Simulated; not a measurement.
# Ti (Im-3m, 1 atom in the cell): phonons up a ladder of methods

Which level is worth its cost for the vibrations of Ti (Im-3m, 1 atom in the cell)?

Main program and level: unnamed code; DFT PBEsol, scalar-relativistic, plane waves, PAW, in the first sound run; inputs show where later runs differ.

This is not the structure that Ti takes at ambient pressure and room temperature (hexagonal, No. 194); it is a model or a phase of other conditions.

**1. Starting point**

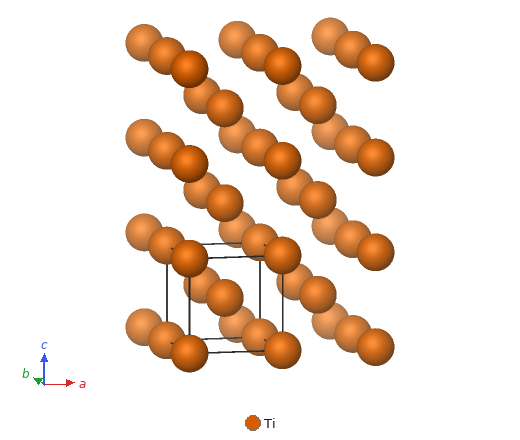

The cell as given, slightly off an axis (titanium orange). 2×2×3 cells are drawn. This picture shows the conventional cell, with its axes. Some periodic images of atoms are drawn too.

**2. Bringing the structure to rest**

The cell and atoms are relaxed, since residual forces and stress would shift the frequencies.

File input.yaml:

```yaml
crystal:
  lattice:
    - [-1.641, 1.641, 1.641]
    - [1.641, -1.641, 1.641]
    - [1.641, 1.641, -1.641]
  atoms:
    - { symbol: Ti, position: [0.0, 0.0, 0.0] }
kpoints:
  mp_grid: { grid: [16, 16, 16] }
hamiltonian:
  xc: pbesol
scf:
  occupations: { method: gaussian, width: 0.1 }
output:
  forces: true
  stress: true
  eigenvalues: true
  write_density: true
  write_potential: true
  elf: true
  volumetric_format: npy
relax:
  adjacent_minimum: "off"
  f_tol: 0.005
  max_steps: 80
  cell: { stress_tol: 0.05 }
```

Run with:

```
$ dft run input.yaml --threads 4 --pin off --max-ram 7168MiB --backend cpu --events-out ev --progress --plain --runs-dir out
```

Numbers of over 12 decimals in the logs are rounded to 6 here.

What it wrote:

```text
Engine: dft, aarch64-unknown-linux-gnu
Pseudopotentials: kind: paw
Pseudopotential: Ti, paw, valence charge 12, recommended cutoff 420 eV (normal), Ti.paw
Functional definition: PBEsol
  exchange = pbesol_x
  correlation = pbesol_c
Crystal: 1 atoms, lattice volume = 17.676 Å³
Basis set: ecut = 420 eV, 369 PW (Γ), exchange–correlation on 40×40×40 points (8 copies of the dense FFT grid, shifted against one another)
Bands: 10, of which v1, the nominal top of the filled ones, is band 6 counted from 1 (5 counted from 0)
Symmetry: 48 space group operations
Space group: Im-3m (ITA 229), of the structure as read, at distance tolerance 2.6e-5 Å
k-points: 145 of 4096
Non-local potential: Ti, projectors of the file, l = 0: 3, l = 1: 2, l = 2: 3, l = 3: 1
PAW form: soft (Blöchl's): semilocal exchange-correlation on the pseudo side does not see the compensation charge
PAW frozen core: Ti, regenerated for the run's functional, and the local potential with it (the file was generated under x = pbe(κ = 0.804, μ = 0.219515), c = pbe(β = 0.066725))
PAW one-centre angular grid: Ti, 590 points (default); XC on 64 Gauss nodes
Initial density: superposition of atomic densities (neutral atoms: chi_scale 0, normalization atom), corrected by the library's trained network
Initial wavefunctions: pseudopotential atomic-orbital guess
Functional: x = pbesol(κ = 0.804, μ = 0.123457), c = pbesol(β = 0.046)
SCF iter   1: F=—  HF=-2473.773892 eV  |F-HF|=—  |Δ(HF+E_count)|=         —  Δρ=4.78e-3  dr2=2.26e-3  ethr=1.77e-3  ⟨swp⟩=4.4  Hψ=7678  notcnv=0
preconditioner: auto → none  [metal: Δε(μ)=0.023 eV  Ē_g=4.087 eV  σ=0.100 eV  W_gap=0.13  n_scr=0 (ndim 8)  ℏωp=17.7 eV  f_vac=0.000  D(μ)=2.15/eV (n_scr^D=42)]
SCF iter   2: F=—  HF=-2473.773006 eV  |F-HF|=—  |Δ(HF+E_count)|=   8.86e-4  Δρ=1.46e-3  dr2=3.52e-4  ethr=1.88e-5  ⟨swp⟩=3.0  Hψ=3847  notcnv=0  defer=15
SCF iter   3: F=—  HF=-2473.772946 eV  |F-HF|=—  |Δ(HF+E_count)|=   6.00e-5  Δρ=8.06e-4  dr2=5.17e-5  ethr=2.93e-6  ⟨swp⟩=2.1  Hψ=1845  notcnv=0  defer=15
SCF iter   4: F=—  HF=-2473.772949 eV  |F-HF|=—  |Δ(HF+E_count)|=   2.36e-6  Δρ=1.83e-4  dr2=2.64e-6  ethr=4.31e-7  ⟨swp⟩=1.0  Hψ=1434  notcnv=0  defer=15
iter 5 did not close the SCF: its close was put off for the readings that it lacked (scf_convergence_deferred on its scf_iter line)
SCF iter   5: F=-2473.772949 eV  HF=-2473.772949 eV  |F-HF|=6.82e-10  |Δ(HF+E_count)|=   1.64e-7  Δρ=1.85e-5  dr2=2.62e-8  ethr=2.20e-8  ⟨swp⟩=1.0  Hψ=1434  notcnv=0  defer=15
SCF iter   6: F=-2473.772949 eV  HF=-2473.772949 eV  |F-HF|=2.27e-12  |Δ(HF+E_count)|=   1.62e-9  Δρ=1.03e-6  dr2=9.33e-11  ethr=2.18e-10  ⟨swp⟩=4.5  Hψ=6543  notcnv=0
SCF 1 converged in 6 iterations: F = -2473.772949 eV  dr2 = 9.33e-11
  greatest PAW one-centre occupation: 0.999 electrons in one spin orbital (limit 2), on the Ti atom at site 0 (counted from 0), in its partial waves of l = 0
relax step   1: F+E_penalty+E_count = -2473.77294878 eV  Δ(F+E_penalty+E_count) = +0.000e0 eV  max|allowed force component| = 0.000e0 eV/Å  Δτ_max = 0.0000 Å  P = -6.837 GPa  Ω = 17.676 Å³  (6 SCF iters, dr2 threshold 1.00e-7 eV, accepted)
Crystal: 1 atoms, lattice volume = 15.546 Å³
Basis set: ecut = 420 eV, 321 PW (Γ), exchange–correlation on 40×40×40 points (8 copies of the dense FFT grid, shifted against one another)
Initial density: handed on by an earlier stage of this run
Initial wavefunctions: those handed on with the density
iter 1 solved again at ethr=1.49e-5 eV; its pass at ethr=3.10e-3 eV (dr2=1.79e-3 eV) is discarded
SCF iter   1: F=—  HF=-2473.776047 eV  |F-HF|=—  |Δ(HF+E_count)|=         —  Δρ=3.32e-3  dr2=1.81e-3  ethr=1.49e-5  ⟨swp⟩=1.0  Hψ=10366  notcnv=0
preconditioner: auto → none  [metal: Δε(μ)=0.031 eV  Ē_g=4.651 eV  σ=0.100 eV  W_gap=0.17  n_scr=0 (ndim 8)  ℏωp=18.8 eV  f_vac=0.000  D(μ)=1.59/eV (n_scr^D=18)]
SCF iter   2: F=—  HF=-2473.776350 eV  |F-HF|=—  |Δ(HF+E_count)|=   3.02e-4  Δρ=1.72e-3  dr2=2.28e-4  ethr=1.49e-5  ⟨swp⟩=2.1  Hψ=2152  notcnv=0
SCF iter   3: F=—  HF=-2473.776557 eV  |F-HF|=—  |Δ(HF+E_count)|=   2.08e-4  Δρ=4.90e-4  dr2=1.11e-5  ethr=1.90e-6  ⟨swp⟩=2.1  Hψ=2116  notcnv=0
SCF iter   4: F=—  HF=-2473.776685 eV  |F-HF|=—  |Δ(HF+E_count)|=   1.28e-4  Δρ=7.37e-5  dr2=6.71e-7  ethr=9.28e-8  ⟨swp⟩=2.0  Hψ=2322  notcnv=0
SCF iter   5: F=-2473.776686 eV  HF=-2473.776686 eV  |F-HF|=1.55e-11  |Δ(HF+E_count)|=   7.68e-7  Δρ=3.87e-6  dr2=1.40e-9  ethr=8.33e-10  ⟨swp⟩=7.6  Hψ=8741  notcnv=0
SCF 2 converged in 5 iterations: F = -2473.776686 eV  dr2 = 1.40e-9
relax step   2: F+E_penalty+E_count = -2473.77668577 eV  Δ(F+E_penalty+E_count) = -3.737e-3 eV  max|allowed force component| = 0.000e0 eV/Å  Δτ_max = 0.0000 Å  P = +7.689 GPa  Ω = 15.546 Å³  energy of the carried Pulay correction = +1.294e-4 eV  (5 SCF iters, dr2 threshold 1.00e-7 eV, accepted)
Crystal: 1 atoms, lattice volume = 16.605 Å³
iter 1 solved again at ethr=3.57e-6 eV; its pass at ethr=3.10e-3 eV (dr2=4.29e-4 eV) is discarded
SCF iter   1: F=—  HF=-2473.798593 eV  |F-HF|=—  |Δ(HF+E_count)|=         —  Δρ=1.59e-3  dr2=4.53e-4  ethr=3.57e-6  ⟨swp⟩=1.7  Hψ=9921  notcnv=0
preconditioner: auto → none  [metal: Δε(μ)=0.001 eV  Ē_g=4.321 eV  σ=0.100 eV  W_gap=0.01  n_scr=0 (ndim 8)  ℏωp=18.2 eV  f_vac=0.000  D(μ)=1.76/eV (n_scr^D=18)]
SCF iter   2: F=—  HF=-2473.798729 eV  |F-HF|=—  |Δ(HF+E_count)|=   1.36e-4  Δρ=9.41e-4  dr2=7.72e-5  ethr=3.57e-6  ⟨swp⟩=2.2  Hψ=2155  notcnv=0
SCF iter   3: F=—  HF=-2473.798788 eV  |F-HF|=—  |Δ(HF+E_count)|=   5.85e-5  Δρ=2.47e-4  dr2=3.23e-6  ethr=6.44e-7  ⟨swp⟩=2.1  Hψ=2132  notcnv=0
SCF iter   4: F=—  HF=-2473.798825 eV  |F-HF|=—  |Δ(HF+E_count)|=   3.74e-5  Δρ=4.92e-5  dr2=2.12e-7  ethr=2.69e-8  ⟨swp⟩=2.2  Hψ=2346  notcnv=0
SCF iter   5: F=-2473.798826 eV  HF=-2473.798826 eV  |F-HF|=2.56e-9  |Δ(HF+E_count)|=   7.62e-7  Δρ=3.95e-6  dr2=1.37e-9  ethr=8.33e-10  ⟨swp⟩=7.6  Hψ=8634  notcnv=0
SCF 3 converged in 5 iterations: F = -2473.798826 eV  dr2 = 1.37e-9
relax step   3: F+E_penalty+E_count = -2473.79882607 eV  Δ(F+E_penalty+E_count) = -2.214e-2 eV  max|allowed force component| = 0.000e0 eV/Å  Δτ_max = 0.0000 Å  P = -0.581 GPa  Ω = 16.605 Å³  energy of the carried Pulay correction = +6.303e-5 eV  (5 SCF iters, dr2 threshold 1.00e-7 eV, accepted)
[...]
relax step   4: F+E_penalty+E_count = -2473.79898595 eV  Δ(F+E_penalty+E_count) = -1.599e-4 eV  max|allowed force component| = 0.000e0 eV/Å  Δτ_max = 0.0000 Å  P = -0.019 GPa  Ω = 16.523 Å³  energy of the carried Pulay correction = +6.805e-5 eV  (4 SCF iters, dr2 threshold 1.00e-7 eV, accepted)
Initial wavefunctions: pseudopotential atomic-orbital guess (no wavefunctions were taken with the density)
iter 1 solved again at ethr=4.61e-8 eV; its pass at ethr=3.10e-3 eV (dr2=5.53e-6 eV) is discarded
SCF iter   1: F=—  HF=-2473.798906 eV  |F-HF|=—  |Δ(HF+E_count)|=         —  Δρ=4.92e-5  dr2=5.56e-8  ethr=4.61e-8  ⟨swp⟩=2.0  Hψ=10860  notcnv=0
preconditioner: auto → none  [metal: Δε(μ)=0.004 eV  Ē_g=4.355 eV  σ=0.100 eV  W_gap=0.02  n_scr=0 (ndim 8)  ℏωp=18.3 eV  f_vac=0.000  D(μ)=1.74/eV (n_scr^D=18)]
SCF iter   2: F=—  HF=-2473.798905 eV  |F-HF|=—  |Δ(HF+E_count)|=   6.56e-7  Δρ=2.37e-5  dr2=1.34e-8  ethr=4.64e-10  ⟨swp⟩=2.2  Hψ=2122  notcnv=0
SCF iter   3: F=—  HF=-2473.798905 eV  |F-HF|=—  |Δ(HF+E_count)|=   7.90e-9  Δρ=7.44e-6  dr2=3.72e-9  ethr=1.12e-10  ⟨swp⟩=1.8  Hψ=1690  notcnv=0
SCF iter   4: F=—  HF=-2473.798905 eV  |F-HF|=—  |Δ(HF+E_count)|=  2.13e-10  Δρ=1.23e-6  dr2=7.26e-11  ethr=3.10e-11  ⟨swp⟩=2.1  Hψ=2091  notcnv=0
SCF iter   5: F=-2473.798905 eV  HF=-2473.798905 eV  |F-HF|=4.55e-13  |Δ(HF+E_count)|=  3.91e-11  Δρ=5.15e-8  dr2=4.67e-13  ethr=1.00e-12  ⟨swp⟩=4.5  Hψ=4825  notcnv=0
SCF 5 converged in 5 iterations: F = -2473.798905 eV  dr2 = 4.67e-13
relax step   5: F+E_penalty+E_count = -2473.79890512 eV  Δ(F+E_penalty+E_count) = +8.083e-5 eV  max|allowed force component| = 0.000e0 eV/Å  Δτ_max = 0.0000 Å  P = -0.011 GPa  Ω = 16.523 Å³  stress off target by 1.10e-2 GPa  SCF on the basis re-selected at this cell (its energy is not comparable with the rows above)  (5 SCF iters)
basis re-selected at this cell: Δ(F+E_penalty+E_count) = +8.083e-5 eV, ΔP = +0.008 GPa vs the last step (what re-selecting the basis moved, of the pressure what is left beyond the Pulay correction that the steps carried, after the strain that the cell walked since its last selection, with what the two solves' SCF thresholds leave and, on support functions, any second-order correction that the steps lacked; it is no measure of the basis error at this ecutwfc). This SCF's stress stands 1.10e-2 GPa from its target on what of the cell is left free (relax.cell.stress_tol is 5.00e-2 GPa) and its largest allowed force component is 0.00e0 eV/Å (relax.f_tol is 5.00e-3 eV/Å): [rest of the remark cut]
SCF converged after 5 iterations
Free energy (F): -2473.798905 eV
Harris-Foulkes:  -2473.798905 eV  (|F-HF|=4.55e-13)
Internal energy: -2473.790210 eV  (E = F + TS)
E sigma→0 (E₀):  -2473.794557 eV
Entropy (-TS):   -0.008696 eV (-8.696 meV/atom)
Fermi energy:    13.790078 eV
--- Per-component energies (eV) ---
  E_band       = -146.737463
  E_kinetic    = 273.693531
  E_local      = -786.404659  (includes V_loc(G=0)·N_el)
  E_nonlocal   = 9.819887
  E_hartree    = 324.574083
  E_xc         = -96.991813
  E_vxc        = -121.898495  (∫ρ·V_xc dr)
  E_paw        = -1022.845552  (= ΣΔE_a)
  E_vpaw       = -171.096036  (= ΣTr[D̂ρ^β])
  E_aug_tail   = 0.000119  (compensation charges beyond the density's cutoff)
  E_ewald      = -1175.775190
  E_core_change = 0.139384  (= ΣΔE_core)
  E_smearing   = -0.008696  (= −TS)
  E_closure    = 0.000000  (closes the sum)
  Σ components = -2473.798905   (vs F -2473.798905, Δ=0.00e0)
--- Forces (eV/Å), atoms counted from 1 ---
  atom   1  Ti     0.00000000     0.00000000     0.00000000
  max |Σ_I F_I| component: 1.23e-32 eV/Å
--- Stress (GPa, compression-positive) ---
       -0.011045      -0.000000      -0.000000
       -0.000000      -0.011045      -0.000000
       -0.000000      -0.000000      -0.011045
  P = ⅓ Tr σ = -0.0110 GPa (-0.110 kbar)
--- Band table (eV; the first three rows and the last of 145) ---
  k-point 0: bands = ["-42.3648", "-18.2685", "-18.2685", "-18.2685", "7.7584", "14.8224", "14.8224", "14.8224", "16.7133", "16.7133"]
  k-point 1: bands = ["-42.3586", "-18.3006", "-18.2782", "-18.2687", "7.8987", "14.7559", "14.8041", "14.9272", "16.6344", "16.7171"]
  k-point 2: bands = ["-42.3408", "-18.3915", "-18.3059", "-18.2694", "8.3058", "14.5720", "14.7193", "15.2343", "16.4688", "16.7320"]
  k-point 144: bands = ["-42.0849", "-18.8172", "-18.8172", "-18.8172", "11.5060", "11.5060", "17.9956", "17.9956", "17.9956", "22.5400"]
--- Relaxed structure (4 steps of the walk, 4 accepted, 1 SCFs on fresh bases) ---
  F+E_penalty+E_count = -2473.79890512 eV   max|allowed force component| = 0.000e0 eV/Å   (the final SCF, on the basis selected at the relaxed cell)
  cell:  # Å, volume = 16.5227 Å³
    - [-1.604501, 1.604501, 1.604501]
    - [1.604501, -1.604501, 1.604501]
    - [1.604501, 1.604501, -1.604501]
  atoms:
    - { symbol: Ti, position: [0.0, 0.0, 0.0] }
```

It took 2.3 s on 4 threads of Arm Neoverse V2, shared host; peak memory 0.32 GiB.

Step by step:

| step | energy less that of the first step (eV) | largest force component (eV/Å) | pressure (GPa) | volume (Å³) |
| --- | --- | --- | --- | --- |
| 1 | 0.0000 | 0.0000 | -6.84 | 17.68 |
| 2 | -0.0037 | 0.0000 | 7.69 | 15.55 |
| 3 | -0.0259 | 0.0000 | -0.58 | 16.61 |
| 4 | -0.0260 | 0.0000 | -0.02 | 16.52 |
| 5* | -0.0260 | 0.0000 | -0.01 | 16.52 |

Relaxation steps marked * repeat the geometry before them on a plane-wave basis chosen anew for their cell, so energy and pressure can jump there.

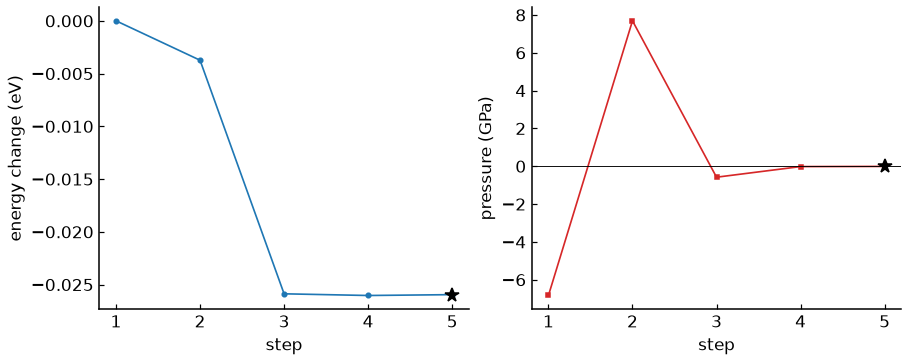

Energy and pressure along the relaxation. Stars mark steps on a basis chosen anew.

| conventional cell, symmetrised | before | after | change |
| --- | --- | --- | --- |
| a (Å) | 3.282 | 3.209 | -2.2 % |
| b (Å) | 3.282 | 3.209 | -2.2 % |
| c (Å) | 3.282 | 3.209 | -2.2 % |
| volume (Å³/atom) | 17.68 | 16.52 | -6.5 % |

Final coordinates:

```
Ti
1.0
    -1.60450    1.60450    1.60450
     1.60450   -1.60450    1.60450
     1.60450    1.60450   -1.60450
Ti
1
Direct
  0.00000 0.00000 0.00000
```

This step gave:

```yaml
pressure: -0.01105 GPa
volume_per_atom: 16.52 Å³
gap_on_the_k_mesh: 0 eV
```

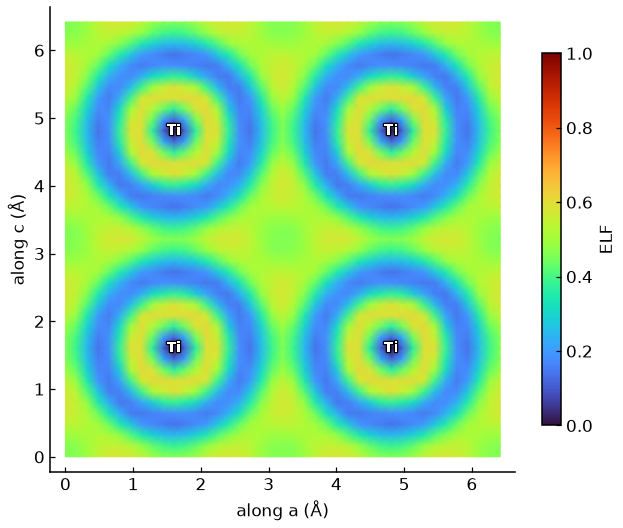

ELF in the ac plane of the conventional cell at fractional y = 0.000, with atoms of Ti within 0.2 Å of it. It is the smooth field of the valence electrons, not physical close to the nuclei. The map starts off the cell's origin, so that atoms lie inside it.

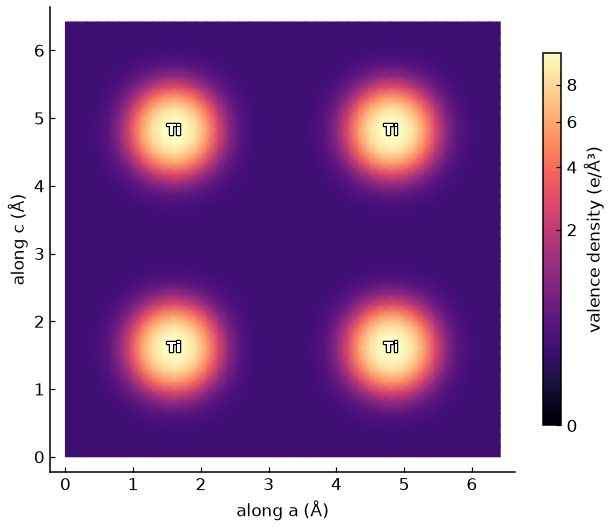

Valence density in the ac plane of the conventional cell at fractional y = 0.000, with atoms of Ti within 0.2 Å of it. It is the smooth field of the valence electrons, not physical close to the nuclei. The map starts off the cell's origin, so that atoms lie inside it. The colour scale is stretched toward low values.

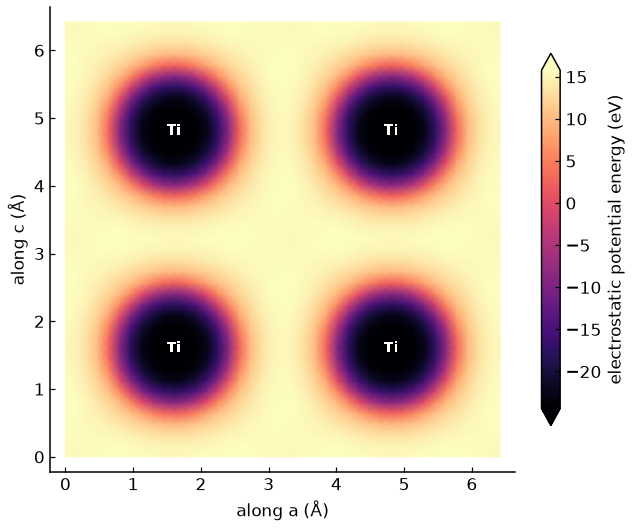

Electrostatic potential energy in the ac plane of the conventional cell at fractional y = 0.000, with atoms of Ti within 0.2 Å of it. With pseudopotentials it is smooth inside the atoms' cores, unlike the true potential. The map starts off the cell's origin, so that atoms lie inside it.

In this step the volume went from 17.68 to 16.52 Å³/atom.

**3. Tight relaxation**

Phonons need a cell at rest on their own settings, so the relaxation is repeated with tight tolerances on forces and stress on the k mesh and occupations of the first response run.

File input.yaml:

```yaml
crystal:
  lattice:
    - [-1.6045007489, 1.6045007489, 1.6045007489]
    - [1.6045007489, -1.6045007489, 1.6045007489]
    - [1.6045007489, 1.6045007489, -1.6045007489]
  atoms:
    - { symbol: Ti, position: [0.0, 0.0, 0.0] }
kpoints:
  mp_grid: { grid: [16, 16, 16] }
hamiltonian:
  xc: pbesol
scf:
  occupations: { method: methfessel_paxton, width: 0.15 }
output:
  forces: true
  stress: true
  eigenvalues: true
relax:
  adjacent_minimum: "off"
  f_tol: 0.001
  max_steps: 60
  cell: { stress_tol: 0.01 }
```

What it wrote:

```text
[...]
Crystal: 1 atoms, lattice volume = 16.523 Å³
Basis set: ecut = 420 eV, 321 PW (Γ), exchange–correlation on 40×40×40 points (8 copies of the dense FFT grid, shifted against one another)
Bands: 10, of which v1, the nominal top of the filled ones, is band 6 counted from 1 (5 counted from 0)
Symmetry: 48 space group operations
[...]
k-points: 145 of 4096
[...]
0.000000      -0.000000      -0.000606
  P = ⅓ Tr σ = -0.0006 GPa (-0.006 kbar)
--- Band table (eV; the first three rows and the last of 145) ---
[...]
--- Relaxed structure (3 steps of the walk, 3 accepted, 1 SCFs on fresh bases) ---
[...]
cell:  # Å, volume = 16.5064 Å³
    - [-1.603974, 1.603974, 1.603974]
    - [1.603974, -1.603974, 1.603974]
    - [1.603974, 1.603974, -1.603974]
  atoms:
    - { symbol: Ti, position: [0.0, 0.0, 0.0] }
[key lines of the parts left out:]
SCF converged after 5 iterations
Free energy (F): -2473.793438 eV
Fermi energy:    13.806908 eV
```

Wall time 1.7 s (4 threads); peak memory 0.3 GiB.

Little changed from the start: no atom moved by 0.005 Å and no cell edge by 0.1 %.

Numbers from this step:

| Item | Value |
| --- | --- |
| pressure | -6.06e-4 GPa |
| volume per atom | 16.51 Å³ |

The forces vanish by symmetry and the pressure is -0.001 GPa, within the tolerances set. The cell now holds 16.51 Å³/atom.

(Continued in part 2 of 3.)

[Logs are printed without paths, hosts, clocks, repeated set-up lines and the standing remarks that a program may print on its own settings, such as how far it seeks lower states.]

[Hosts, paths, dates, database ids (printed as entryN), source tags and the programs' standing remarks are cut or masked in the printed files.]
